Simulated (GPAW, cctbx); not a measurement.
## Bonding in Al as X-rays see it

Aim: compute the bonding part of the density of Al, find which reflections carry it, and see how it biases an ordinary refinement.

**The experiment.** Differential quantitative convergent-beam electron diffraction (P. N. H. Nakashima, arXiv:2002.01562 (2020), quoting the QCBED work of Nakashima, Smith, Etheridge and Muddle). Static X-ray structure factors in e per atom, the cell's value over the absolute value of its phase sum: 111 8.87 ± 0.01, 200 8.37 ± 0.01, 220 7.31 ± 0.03, 311 6.64 ± 0.06.

The cell is fixed at the measured lattice constants. All numbers below are calculated, apart from the measured values cited.

Structure: Fm-3m (no. 225), a = 4.0497 Å, b = 4.0497 Å, c = 4.0497 Å, α = 90.00°, β = 90.00°, γ = 90.00°.

```
atom  mult.  x  y  z
 Al1      4  0  0  0
```

### 1. Density and charge transfer

X-rays see the whole electron density, so the PAW density is rebuilt with its core regions. Subtracting spherical free atoms from the same code cancels the cores and leaves the deformation density Δρ, the part due to bonding.

Settings: PBE, 700 eV, 17×17×17 k-points, Fermi–Dirac width 0.05 eV; primitive cell of 1 atom.

```console
$ OMP_NUM_THREADS=1 mpirun -n 4 gpaw python run.py > gpaw.log
```

```text
|iter:   1|       0s |   -3.739404 | -0.24 |       |
|iter:   2|       1s |   -3.739723 | -3.26 | -0.97 |
|iter:   3|       1s |   -3.739605c| -3.38 | -0.99 |
|iter:   4|       1s |   -3.739819c| -4.00 | -1.56 |
|iter:   5|       2s |   -3.739824c| -5.90 | -2.89 |
|iter:   6|       2s |   -3.739825c| -6.38 | -3.31 |
|iter:   7|       2s |   -3.739825c| -8.18c| -4.72c|
```

```text
grid (36, 36, 36)  electrons 13.000  moved by bonding 0.146 e
deformation density beyond 0.5 A of the nuclei: max 0.037, min -0.048 e/A^3
atom        x       y       z   Voronoi charge  moment
Al1    0.0000  0.0000  0.0000     -0.000       0.00
mean inner potential of superposed free atoms 16.897 V
total magnetic moment 0.000 muB
```

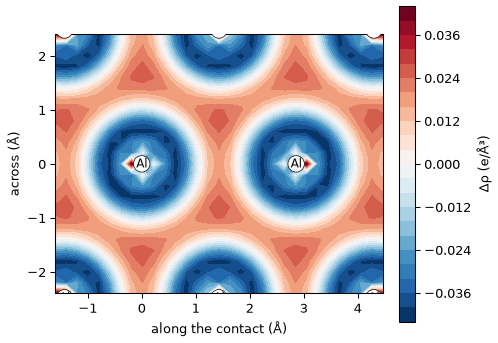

Deformation density in a plane through the shortest contact of the Al atom at the origin; red gains electrons, blue loses them.

Along the shortest contact from the Al atom at the map's origin, Al–Al at 2.86 Å, Δρ is +0.02 e/Å³ at the midpoint: little piles up between the atoms, as is usual in a metallic crystal, which this run finds. Point values carry grid noise of about 0.01 e/Å³. The run needed 7 iterations, 6.3 s on 4 cores of Arm Neoverse V1 (shared host), peak memory 0.63 GiB.

### 2. From the density to structure factors

The Fourier components of Δρ, added to those of the free atoms, give the static X-ray structure factors; the Mott–Bethe relation turns them into the Fourier components V of the potential that fast electrons feel.

```text
static structure factors of the conventional cell: F in electrons, V (Mott-Bethe) in volts
   h  k  l      d  |F| table  |F| free   |F| DFT   change   |V| free  |V| DFT  change %
   1  1  1  2.3381    35.804    35.814    35.530   -0.284     6.107    6.214      1.8
   0  2  0  2.0248    34.010    33.981    33.594   -0.387     5.098    5.208      2.1
   0  2  2  1.4318    29.297    29.206    29.290    0.084     3.225    3.213     -0.4
   1  3  1  1.2210    26.653    26.560    26.644    0.084     2.618    2.609     -0.3
   2  2  2  1.1690    25.859    25.769    25.876    0.107     2.474    2.464     -0.4
   0  4  0  1.0124    23.027    22.953    23.001    0.048     2.055    2.051     -0.2
   1  3  3  0.9291    21.213    21.153    21.190    0.037     1.838    1.835     -0.1
   0  4  2  0.9055    20.660    20.604    20.635    0.031     1.777    1.775     -0.1
```

The largest X-ray change is -0.39 e on 020, 1.1 % of |F|. For electrons V goes as (Z − F)/g², so a change of F counts against Z − F, which is small at low angle and wherever the atoms' terms cancel: |V| of 020 moves by +2.1 % (5.10 to 5.21 V) against -1.1 % in |F|. The last three rows change by 0.05 e or less, against 0.39 e at the top: the effect is concentrated at low angle. The tabulated Hartree–Fock atoms differ from the free DFT atoms by up to 0.09 e, so the choice of reference atom matters too.

Against the measurement (e per atom, the cell's value over the absolute value of its phase sum):

```
hkl  measured  s.u.  free atoms    PBE   error
111      8.87  0.01       8.954  8.883  +0.013
200      8.37  0.01       8.495  8.399  +0.029
220      7.31  0.03       7.301  7.322  +0.013
311      6.64  0.06       6.640  6.661  +0.021
```

R = Σ|ΔF|/ΣF goes from 0.70 % for free atoms to 0.24 % with bonding; the worst miss is 200, +0.029 e, 2.9 s.u.

### 3. Which functional?

The same geometry is run with other functionals, to see whether the bonding signal is larger than the spread between approximations. Free atoms are LDA for LDA and PBE otherwise; meta-GGAs and hybrids keep PBE cores. Any other changed setting is in the row's label.

```
   run  ΔF 020 (e)  ΔF 111 (e)  ΔF 222 (e)  moved (e)  R vs measured (%)   time
   PBE      -0.387      -0.284      +0.107      0.146               0.24  6.3 s
   LDA      -0.381      -0.267      +0.108      0.141               0.19  5.6 s
  RPBE      -0.401      -0.308      +0.126      0.156               0.24  5.8 s
revPBE      -0.398      -0.303      +0.123      0.154               0.24  5.8 s
  SCAN      -0.376      -0.334      +0.100      0.153               0.20   18 s
r2SCAN      -0.433      -0.362      +0.111      0.171               0.19   16 s
```

At the base's settings ΔF(020) spans -0.433 to -0.376 e, a spread of 15 % of the PBE value; over the three listed reflections the spread is at most 33 %, so the sign holds and the size hangs on the functional. Against experiment the order is LDA (0.19 %), r2SCAN (0.19 %), SCAN (0.20 %) and PBE (0.24 %), last RPBE (0.24 %). The mean s.u. is 0.35 % on the same scale. Times are from shared hosts.

### 4. Refining ordinary atoms against data with bonding

Routine crystallography fits spherical atoms. To see the bias, intensities are simulated from tabulated atoms plus the DFT change ΔF, so that bonding alone can misfit (1066 reflections of the full sphere, merged to the counts below, to 0.4 Å, 0.5 % proportional noise plus counting noise, assumed isotropic U as listed, Δρ smeared by the mean U) and refined with cctbx over different ranges.

```
                   range  data      R1  GooF  U Al1 (true 0.006)  largest shift (Å)  Δρ max, min (e/Å³)
                all data    46  0.0029  1.62              0.0060             0.0000         0.04, -0.05
low resolution, d > 0.84     8  0.0035  2.77              0.0056             0.0000         0.04, -0.02
    high order, d < 0.75    35  0.0017  0.84              0.0060             0.0000         0.04, -0.02
```

With all data GooF is 1.62, so the misfit of spherical atoms stands above the noise; the top residual peak lies 2.02 Å from Al and 2.02 Å from Al. No U is off by more than 3 s.u. at low resolution. Symmetry fixes every coordinate, so the shifts are zero by construction.

### 5. Answer

Bonding moves 0.15 e in the primitive cell of Al and changes the structure factors of the conventional cell in the table above by at most 0.39 e (020, 1.1 %). That takes R against the measured values from 0.70 to 0.24 %, though 311 gets worse. The shortest bond, Al–Al, has Δρ = +0.02 e/Å³ at its midpoint, with no localised bond charge. At the base's settings ΔF(020) spans -0.433 to -0.376 e, a spread of 15 % of the PBE value; over the three listed reflections the spread is at most 33 %, so the sign holds and the size hangs on the functional. With all data GooF is 1.62, so the misfit of spherical atoms stands above the noise. Limits: static density, frozen cores, no spin–orbit coupling.

[Outputs are excerpts: Python notices, other lines and further rows are left out; steps that failed or that the build refused (PBEsol, TPSS) are not shown.]

[Logs are printed without paths, hosts, clocks, repeated set-up lines and the standing remarks that a program may print on its own settings, such as how far it seeks lower states.]
